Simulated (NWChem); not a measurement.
**B3LYP/6-31G(d) (spherical functions) run of HCN (hydrogen cyanide)**

Aim: a structure relaxation of HCN (hydrogen cyanide). 

The calculation is run with NWChem 7.3.0.

8 further runs of the same task are left out: 1 that didn't finish, 7 set aside as unsound or not needed.

**What was measured.**

From NIST CCCBDB, for the gas: dipole moment 2.98 D.

The runs below are set against these values where they give the same quantity.

## Step 1: The structure to begin with

The species is HCN (3 atoms), meant as a singlet with charge 0. As SMILES, `C#N`. Geometry: relaxed at PBE0-D4/def2-TZVP. The run starts from this shape.

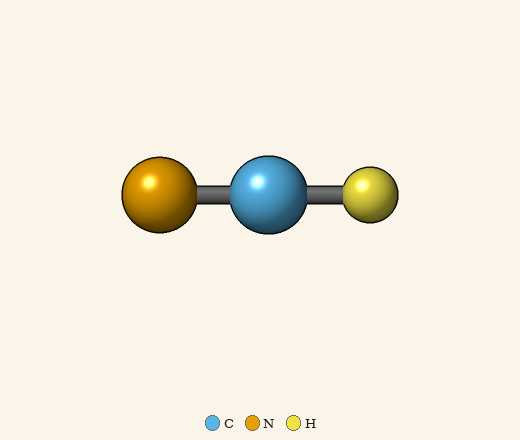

Viewed from a chosen angle; carbon blue, nitrogen amber, hydrogen yellow.

## Step 2: A structure relaxation at B3LYP/6-31G(d) (spherical functions)

chn.nw

```
start chn
title "CHN"
memory stack 880 mb heap 220 mb global 1100 mb
geometry
   C    -0.005600   -0.024400   -0.005600
   N     0.252000    1.061000    0.255200
   H    -0.246400   -1.036600   -0.249500
end
basis spherical bse
   C library 6-31G*
   N library 6-31G*
   H library 6-31G*
end
dft
   xc b3lyp
   grid lebedev 99 14
   convergence energy 1e-08
   maxiter 100
   mulliken
   noprint "final vectors analysis"
end
driver
   tight
   maxiter 40
end
task dft optimize
task dft frequencies
```

Launch:

```bash
$ nwchem chn.nw > chn.out
```

What it wrote:

```text
[...]
 Group name             C4v
[...]
          Wavefunction type:  closed shell.
          No. of atoms     :     3
          No. of electrons :    14
[...]
          Charge           :     0
          Spin multiplicity:     1
[...]
          AO basis - number of functions:    30
[...]
              XC Information
              --------------
                         B3LYP Method XC Potential
                     Hartree-Fock (Exact) Exchange  0.200
                        Slater Exchange Functional  0.800 local
                    Becke 1988 Exchange Functional  0.720 non-local
              Lee-Yang-Parr Correlation Functional  0.810
                  VWN I RPA Correlation Functional  0.190 local
[...]
 d= 0,ls=0.0,diis     1    -93.3511991097 -1.17D+02  3.76D-02  4.81D-01     0.2
[...]
         Total DFT energy =      -93.419576304977
[...]
  wavefunction    = closed shell
[...]
@    0     -93.41957630  0.0D+00  0.02892  0.01341  0.00000  0.00000      0.8
[...]
         Total DFT energy =      -93.419604192956
[...]
@    1     -93.41988107 -3.0D-04  0.00194  0.00086  0.00573  0.01403      1.8
[...]
@    2     -93.41988462 -3.5D-06  0.00009  0.00004  0.00117  0.00286      2.5
[...]
         Total DFT energy =    -93.419884632006
[...]
@    3     -93.41988463 -7.7D-09  0.00000  0.00000  0.00006  0.00014      2.9
[...]
         Total DFT energy =      -93.419884626789
[...]
         Total DFT energy =    -93.419884626789
[...]
                         DFT ENERGY GRADIENTS
    atom               coordinates                        gradient
                 x          y          z           x          y          z
   1 C       0.000000   0.000000  -0.944381    0.000000   0.000000  -0.000005
   2 N       0.000000   0.000000   1.242032    0.000000   0.000000   0.000002
   3 H       0.000000   0.000000  -2.966834    0.000000   0.000000   0.000002
[...]
@    4     -93.41988463  5.2D-09  0.00000  0.00000  0.00000  0.00000      3.4
[...]
      Optimization converged
[...]
@    4     -93.41988463  5.2D-09  0.00000  0.00000  0.00000  0.00000      3.4
[...]
 d= 0,ls=0.0,diis     2    -93.4198846285  1.15D-12  4.45D-08  8.90D-12     3.6
         Total DFT energy =      -93.419884628479
      One electron energy =     -172.729762491514
           Coulomb energy =       68.077197788502
    Exchange-Corr. energy =      -12.606716528187
 Nuclear repulsion energy =       23.839396602720
[...]
      Total Density - Mulliken Population Analysis
     ---------------------------------------------
    Atom       Charge   Shell Charges
 -----------   ------   -------------------------------------------------------
    1 C    6     5.98   2.00  0.71  1.99  0.43  0.81  0.03
    2 N    7     7.26   2.00  0.86  2.24  0.93  1.20  0.04
    3 H    1     0.75   0.50  0.25
[...]
 Zero-Point correction to Energy  =   10.337 kcal/mol  (  0.016474 au)
 Thermal correction to Energy     =   11.928 kcal/mol  (  0.019008 au)
 Thermal correction to Enthalpy   =   12.520 kcal/mol  (  0.019952 au)
 Total Entropy                    =   48.075 cal/mol-K
   - Translational                =   35.800 cal/mol-K (mol. weight =  27.0109)
   - Rotational                   =   11.810 cal/mol-K (symmetry #  =        1)
   - Vibrational                  =    0.465 cal/mol-K
 Cv (constant volume heat capacity) =    6.370 cal/mol-K
   - Translational                  =    2.979 cal/mol-K
   - Rotational                     =    1.986 cal/mol-K
   - Vibrational                    =    1.405 cal/mol-K
[...]
 Normal Eigenvalue ||           Projected Infra Red Intensities
  Mode   [cm**-1]  || [atomic units] [(debye/angs)**2] [(KM/mol)] [arbitrary]
 ------ ---------- || -------------- ----------------- ---------- -----------
    1       -0.000 ||    0.031256           0.721        30.470      14.675
    2       -0.000 ||    0.014588           0.337        14.221       6.849
    3        0.000 ||    0.000649           0.015         0.633       0.305
    4        0.000 ||    0.017318           0.400        16.882       8.131
    5        0.000 ||    0.000000           0.000         0.000       0.000
    6      770.857 ||    0.036064           0.832        35.157      16.932
    7      770.857 ||    0.036064           0.832        35.157      16.932
    8     2210.598 ||    0.001892           0.044         1.844       0.888
    9     3482.316 ||    0.053862           1.243        52.507      25.288
 ----------------------------------------------------------------------------
[...]
```

Run time: 11 s. Hardware: 1 thread of AMD EPYC 7R43 (Zen 3), shared host; peak memory 0.12 GiB.

Steps, from the record of the run:

| step | energy from the first frame kept (eV) |
| --- | --- |
| 0 | 0.0000 |
| 1 | -0.0083 |
| 2 | -0.0084 |
| 3 | -0.0084 |
| 4 | -0.0084 |

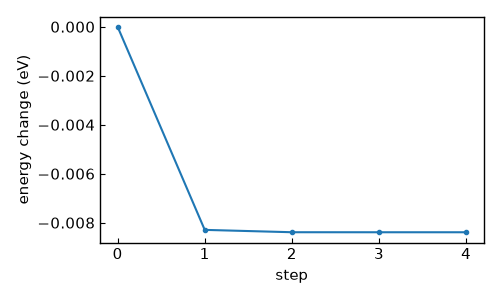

Energy along the run.

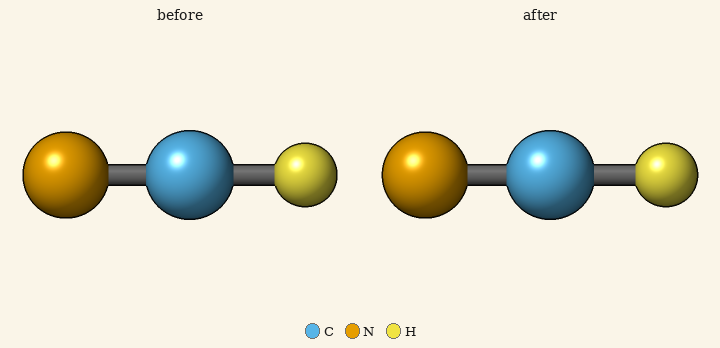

Before and after, at one scale.

After the run. Bond lengths: C1–N2 1.157 Å, C1–H3 1.070 Å. Angles: N2–C1–H3 180.0°.

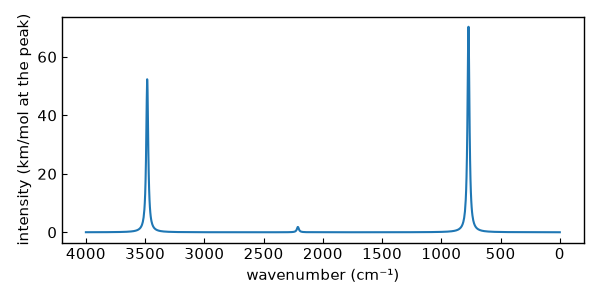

Harmonic infrared spectrum, unscaled, lines broadened by 10 cm⁻¹.

## Step 3: Outcome

At B3LYP/6-31G* (spherical functions):

```
                                                 quantity             value
                                  total energy at the end      -93.41988 Eh
                                            dipole moment            2.90 D
                               lowest harmonic wavenumber          771 cm⁻¹
                              highest harmonic wavenumber         3482 cm⁻¹
                                        zero-point energy       43.3 kJ/mol
ideal-gas entropy at 298.15 K (symmetry number 1 as used)  48.1 cal/(mol K)
```

At the final geometry: Bond lengths: C1–N2 1.157 Å, C1–H3 1.070 Å. Angles: N2–C1–H3 180.0°. All 4 modes are real, so the shape is a minimum at this level. The optimisation took 5 steps and changed the energy by -0.008 eV. Mulliken charges run from -0.26 on N2 to +0.25 on H3; they depend strongly on the basis. Experiment gives 2.98 D for the dipole moment (NIST CCCBDB), so the computed value is 0.08 D (2.7 %) too low.
